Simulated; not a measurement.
# From density of states to photoemission: MgH₄Cl₂O₈

MgH₄Cl₂O₈ (space group P2₁/c, No. 14), with a = 6.678 Å, b = 5.826 Å, c = 9.950 Å and β = 97.5°. Computed with PBEsol (a plane-wave cutoff of 420 eV and 4 × 4 × 2 k-points); the density of states was taken on 6 × 6 × 4 k-points. Each shell's density of states is weighted with its atomic cross section and its angular factor (linearly polarised light, analyser at 10°) and broadened (Gaussian of 0.15 eV, Lorentzian of 0.05 eV growing by 0.05 eV per eV of depth).

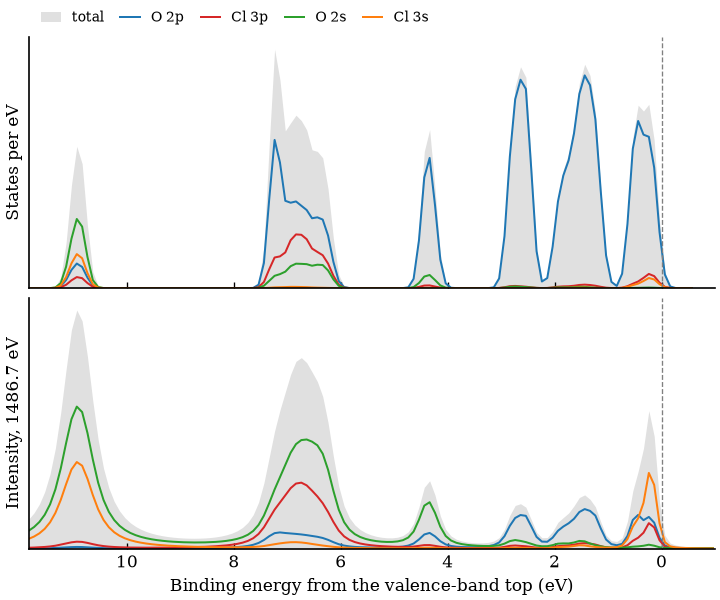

Of the filled states in the plot 74 % are O 2p, but they give 15 % of the intensity that these states yield at 1486.7 eV, since their cross section per electron is small. In the plot the spectrum peaks at 0.2 eV (Cl 3s, 55 %), 1.4 eV (O 2p, 69 %), 2.6 eV (O 2p, 73 %), 4.3 eV (O 2s, 67 %), 6.7 eV (O 2s, 55 %) and 10.9 eV (O 2s, 60 %). Other strong lines lie outside the plot: O 2s at 18.9 eV and Cl 3s at 23.9 eV.

Kohn–Sham levels stand in for ionisation energies here, which is an approximation. The run says nothing on whether this crystal structure is the stable one.

The run (SCF, bands and DOS, PBEsol, MgH4Cl2O8, 30 atoms, k-mesh 4×4×2, cutoff 420 eV, dense mesh 6×6×4) took 86 s on 4 threads of Arm Neoverse V2, shared host.
